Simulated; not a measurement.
# Run report: KHCO₂, field-gradient calculation

- system: KHCO₂ (Cmcm, 10 atoms in the cell)
- method: DFT PBE, scalar-relativistic, plane waves, PAW, no spin polarisation

The structure derives from a Materials Project entry.

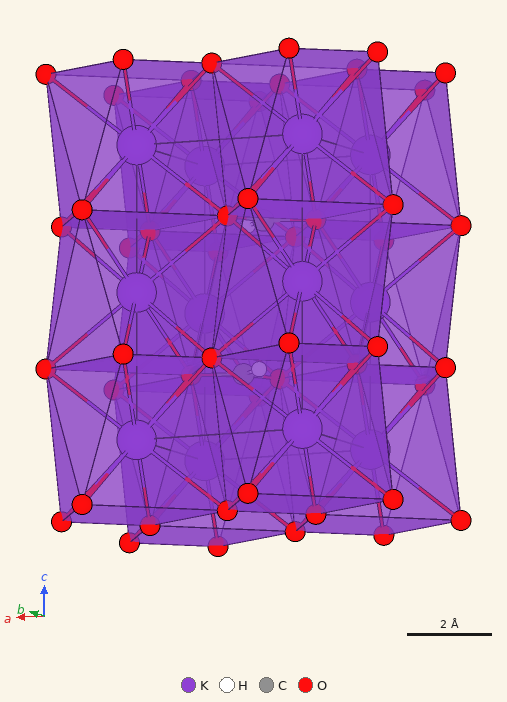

The structure (polyhedral view of the cell of the calculation, seen at an oblique angle; polyhedra are completed across the faces of the cell).

Input
```yaml
crystal:
  lattice:
    - [2.9773039213, -3.4916627686, 0.0]
    - [2.9773039213, 3.4916627686, 0.0]
    - [0.0, 0.0, 7.121908313]
  atoms:
    - { symbol: K, position: [0.0, 0.0, 0.5] }
    - { symbol: K, position: [0.0, 0.0, 0.0] }
    - { symbol: H, position: [0.4423579769, 0.5576420231, 0.25] }
    - { symbol: H, position: [0.5576420231, 0.4423579769, 0.75] }
    - { symbol: C, position: [0.602149882, 0.397850118, 0.25] }
    - { symbol: C, position: [0.397850118, 0.602149882, 0.75] }
    - { symbol: O, position: [0.4953687643, 0.1256646728, 0.25] }
    - { symbol: O, position: [0.1256646728, 0.4953687643, 0.75] }
    - { symbol: O, position: [0.5046312357, 0.8743353272, 0.75] }
    - { symbol: O, position: [0.8743353272, 0.5046312357, 0.25] }
basis:
  ecutwfc: 420
kpoints:
  mp_grid: { grid: [6, 6, 4] }
hamiltonian:
  xc: pbe
scf:
  occupations: { method: fixed }
output:
  forces: true
  stress: true
  eigenvalues: true
  efg: {}
checkpoint:
  read: start.run
  write: ck
  compress: false
  write_wavefunctions: false
  write_every: 100000
```

Run as:
```bash
dft run input.yaml --threads 4 --pin off --max-ram 10240MiB --backend cpu --events-out ev --progress --plain --runs-dir out
```

Log
```
Engine: dft, x86_64-unknown-linux-gnu
Pseudopotentials: kind: paw
Pseudopotential: K, paw, valence charge 9, recommended cutoff 420 eV (normal), K.paw
Pseudopotential: H, paw, valence charge 1, recommended cutoff 420 eV (normal), H.paw
Pseudopotential: C, paw, valence charge 4, recommended cutoff 420 eV (normal), C.paw
Pseudopotential: O, paw, valence charge 6, recommended cutoff 420 eV (normal), O.paw
Functional definition: PBE
  parameter kappa = 0.804
  parameter beta = 0.06672455060314922
  exchange = pbe_x(kappa = kappa, mu = beta*pi^2/3)
  correlation = pbe_c(beta = beta)
Crystal: 10 atoms, lattice volume = 148.075 Å³
Basis set: ecut = 420 eV, 2869 PW (Γ), exchange–correlation on 64×64×96 points (8 copies of the dense FFT grid, shifted against one another)
Bands: 36, of which v1, the nominal top of the filled ones, is band 26 counted from 1 (25 counted from 0)
Symmetry: 8 space group operations
Space group: Cmcm (ITA 63), of the structure as read, at distance tolerance 5.3e-5 Å
k-points: 39 of 144
Non-local potential: K, projectors of the file, l = 0: 3, l = 1: 2, l = 2: 2
Non-local potential: H, projectors of the file, l = 0: 2, l = 1: 1
Non-local potential: C, projectors of the file, l = 0: 2, l = 1: 2, l = 2: 1
Non-local potential: O, projectors of the file, l = 0: 2, l = 1: 2, l = 2: 1
PAW form: soft (Blöchl's): semilocal exchange-correlation on the pseudo side does not see the compensation charge
PAW one-centre angular grid: K, 110 points (default); XC on 64 Gauss nodes
PAW one-centre angular grid: H, 110 points (default); XC on 64 Gauss nodes
PAW one-centre angular grid: C, 110 points (default); XC on 64 Gauss nodes
PAW one-centre angular grid: O, 110 points (default); XC on 64 Gauss nodes
Initial density: read from a saved state, or passed on in memory by an earlier SCF of this step, an earlier step, the calling program or the single point that the run made first
Initial wavefunctions: pseudopotential atomic-orbital guess
Functional: x = pbe(κ = 0.804, μ = 0.2195149727645171), c = pbe(β = 0.06672455060314922)
iter 1 solved again at ethr=4.05e-8 eV; its pass at ethr=3.10e-3 eV (dr2=2.11e-5 eV) is discarded
SCF iter   1: F=—  HF=-5882.081191 eV  |F-HF|=—  |Δ(HF+E_count)|=         —  Δρ=7.38e-7  dr2=4.34e-10  ethr=4.05e-8  ⟨swp⟩=4.1  Hψ=9065  notcnv=0  defer=312
eigensolver tolerance schedule: the retry pair's looser diagonalisation over-reported the residual by 48575.80 of it (diagonalisation noise at 1.74 of the residual, at the tolerance the schedule requests for it); recorded, not acted on — ethr = c·dr2/N_el stays at c = 1.0e-1
preconditioner: auto → Resta (q_TF=auto, 2.292 Å⁻¹)  ε∞=2.8  [insulator: Δε(μ)=4.402 eV  Ē_g=15.820 eV  n_scr=36 (ndim 8)  ℏωp=21.1 eV  f_vac=0.138  ε∞_Penn≈2.8]
SCF iter   2: F=-5882.081191 eV  HF=-5882.081191 eV  |F-HF|=5.06e-10  |Δ(HF+E_count)|=   2.89e-8  Δρ=7.51e-7  dr2=5.81e-10  ethr=1.00e-12  ⟨swp⟩=13.6  Hψ=8985  notcnv=0
SCF 1 converged in 2 iterations: F = -5882.081191 eV  dr2 = 5.81e-10
  greatest PAW one-centre occupation: 0.987 electrons in one spin orbital (limit 2), on the K atom at site 1 (counted from 0), in its partial waves of l = 0
SCF converged after 2 iterations
Free energy (F): -5882.081191 eV
Harris-Foulkes:  -5882.081191 eV  (|F-HF|=5.06e-10)
Internal energy: -5882.081191 eV  (E = F + TS)
E sigma→0 (E₀):  -5882.081191 eV
Fermi energy:    1.470321 eV
--- Per-component energies (eV) ---
  E_band       = -420.520887
  E_kinetic    = 1416.322790
  E_local      = -3496.345910  (includes V_loc(G=0)·N_el)
  E_nonlocal   = 275.845838
  E_hartree    = 1222.683646
  E_xc         = -677.818413
  E_vxc        = -845.827328  (∫ρ·V_xc dr)
  E_paw        = -2396.037974  (= ΣΔE_a)
  E_vpaw       = -215.889814  (= ΣTr[D̂ρ^β])
  E_aug_tail   = 0.007101  (compensation charges beyond the density's cutoff)
  E_ewald      = -2226.738269
  E_smearing   = -0.000000  (= −TS)
  E_closure    = -0.000000  (closes the sum)
  Σ components = -5882.081191   (vs F -5882.081191, Δ=0.00e0)
--- Forces (eV/Å), atoms counted from 1 ---
  atom   1  K      0.00000000     0.00000000     0.00000000
  atom   2  K      0.00000000     0.00000000    -0.00000000
  atom   3  H      0.00000000    -0.00006377     0.00000000
  atom   4  H      0.00000000     0.00006377     0.00000000
  atom   5  C      0.00000000     0.00002278     0.00000000
  atom   6  C      0.00000000    -0.00002278     0.00000000
  atom   7  O      0.00008469     0.00002525     0.00000000
  atom   8  O      0.00008469    -0.00002525     0.00000000
  atom   9  O     -0.00008469    -0.00002525     0.00000000
  atom  10  O     -0.00008469     0.00002525     0.00000000
  max |Σ_I F_I| component: 1.97e-30 eV/Å
--- Stress (GPa, compression-positive) ---
       -0.001099       0.000000       0.000000
        0.000000       0.002770       0.000000
        0.000000       0.000000       0.002104
  P = ⅓ Tr σ = 0.0013 GPa (0.013 kbar)
--- PAW observables at the nuclei: V_zz in 10²¹ V/m², potentials from the cell's mean, atoms counted from 1 ---
  atom   1  K  V_zz =    +0.520838   η = 0.6446   by run symmetry: allowed
            electrostatic potential = -2062.232190 V   contact ρ = none
  atom   2  K  V_zz =    +0.520838   η = 0.6446   by run symmetry: allowed
            electrostatic potential = -2062.232190 V   contact ρ = none
  atom   3  H  V_zz =    +2.390403   η = 0.0106   by run symmetry: allowed
            electrostatic potential = -37.655155 V   contact ρ = none
  atom   4  H  V_zz =    +2.390403   η = 0.0106   by run symmetry: allowed
            electrostatic potential = -37.655155 V   contact ρ = none
  atom   5  C  V_zz =    +3.712701   η = 0.4001   by run symmetry: allowed
            electrostatic potential = -407.343689 V   contact ρ = none
  atom   6  C  V_zz =    +3.712701   η = 0.4001   by run symmetry: allowed
            electrostatic potential = -407.343689 V   contact ρ = none
  atom   7  O  V_zz =   -12.890373   η = 0.3532   by run symmetry: allowed
            electrostatic potential = -617.346998 V   contact ρ = none
  atom   8  O  V_zz =   -12.890373   η = 0.3532   by run symmetry: allowed
            electrostatic potential = -617.346998 V   contact ρ = none
  atom   9  O  V_zz =   -12.890373   η = 0.3532   by run symmetry: allowed
            electrostatic potential = -617.346998 V   contact ρ = none
  atom  10  O  V_zz =   -12.890373   η = 0.3532   by run symmetry: allowed
            electrostatic potential = -617.346998 V   contact ρ = none
--- Band table (eV; the first three rows and the last of 39) ---
  k-point 0: bands = ["-26.3589", "-26.3138", "-18.8763", "-18.8676", "-16.5909", "-16.5800", "-10.0538", "-9.8652", "-9.8436", "-9.7888", "-9.7883", "-9.6427", "-6.2666", "-6.1225", "-4.3767", "-4.1718", "-3.1986", "-3.1935", "-3.1159", "-2.5821", "0.2576", "0.6715", "0.7583", "0.8548", "0.9938", "1.0433", "6.5363", "7.3197", "7.3482", "8.9377", "8.9538", "10.3116", "10.3421", "10.5255", "11.1300", "11.5336"]
  k-point 1: bands = ["-26.3524", "-26.3205", "-18.8750", "-18.8688", "-16.5893", "-16.5816", "-9.9966", "-9.8541", "-9.8357", "-9.7999", "-9.7970", "-9.7059", "-6.2455", "-6.1439", "-4.3524", "-4.2108", "-3.1835", "-3.1288", "-3.1030", "-2.6715", "0.3182", "0.6107", "0.8018", "0.8829", "0.9670", "1.0161", "6.6436", "7.1972", "7.5340", "8.6436", "9.2206", "10.4181", "10.4244", "10.4439", "10.9947", "11.4861"]
  k-point 2: bands = ["-26.3365", "-26.3365", "-18.8718", "-18.8718", "-16.5854", "-16.5854", "-9.8551", "-9.8551", "-9.8264", "-9.8264", "-9.8165", "-9.8165", "-6.1948", "-6.1948", "-4.2882", "-4.2882", "-3.1573", "-3.1573", "-2.8845", "-2.8845", "0.4647", "0.4647", "0.8924", "0.8924", "0.9499", "0.9499", "6.9132", "6.9132", "8.0318", "8.0318", "9.9294", "9.9294", "10.6922", "10.6922", "10.7643", "10.7643"]
  k-point 38: bands = ["-26.3306", "-26.3306", "-18.8315", "-18.8315", "-16.6367", "-16.6367", "-9.8851", "-9.8851", "-9.8683", "-9.8683", "-9.8336", "-9.8336", "-6.8263", "-6.8263", "-3.7790", "-3.7790", "-2.9510", "-2.9510", "-2.7624", "-2.7624", "0.4415", "0.4415", "1.3128", "1.3128", "1.3446", "1.3446", "6.1396", "6.1396", "8.8199", "8.8199", "9.8968", "9.8968", "10.2882", "10.2882", "10.8184", "10.8184"]
```

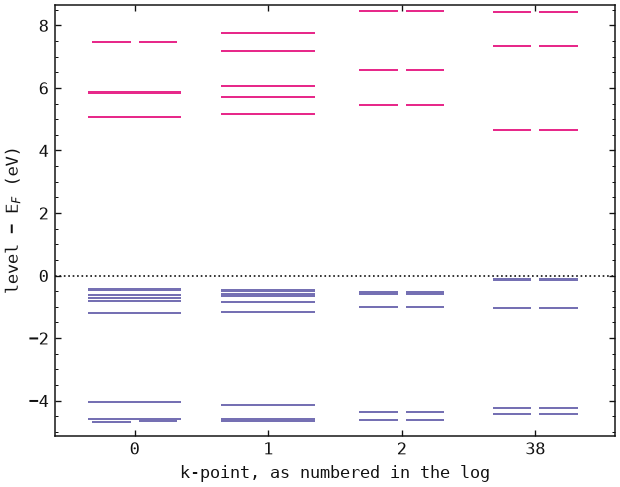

Kohn–Sham levels near the Fermi level (dotted) at the few k-points that the log prints; levels within 0.02 eV of each other stand side by side. Among these points the highest filled and lowest empty levels are 4.79 eV apart; the gap on the full mesh, 4.40 eV, has an edge at a point that isn't printed.

Summary

```json
{"quantity": "outcome", "value": "converged"}
{"quantity": "space group (tolerance 0.01 Å)", "value": "Cmcm (63)"}
{"quantity": "electrons treated", "value": "52"}
{"quantity": "free energy", "value": "−5882.0812 eV"}
{"quantity": "Fermi energy", "value": "1.470 eV"}
{"quantity": "gap on the k-point mesh", "value": "4.40 eV"}
{"quantity": "pressure", "value": "0.00 GPa"}
{"quantity": "field gradient V_zz (10²¹ V/m²)", "value": "K 0.52, K 0.52, H 2.39, H 2.39, C 3.71, C 3.71, O −12.89, O −12.89 (the first 8 of 10 sites)"}
{"quantity": "largest force (length of the vector)", "value": "under 0.001 eV/Å"}
{"quantity": "hardware", "value": "4 threads of Intel Xeon @ 2.50GHz (Skylake/Cascade Lake), 189 GiB of memory available, shared host"}
{"quantity": "wall time", "value": "5.3 s (CPU time 18 s)"}
{"quantity": "peak memory", "value": "0.56 GiB"}
```
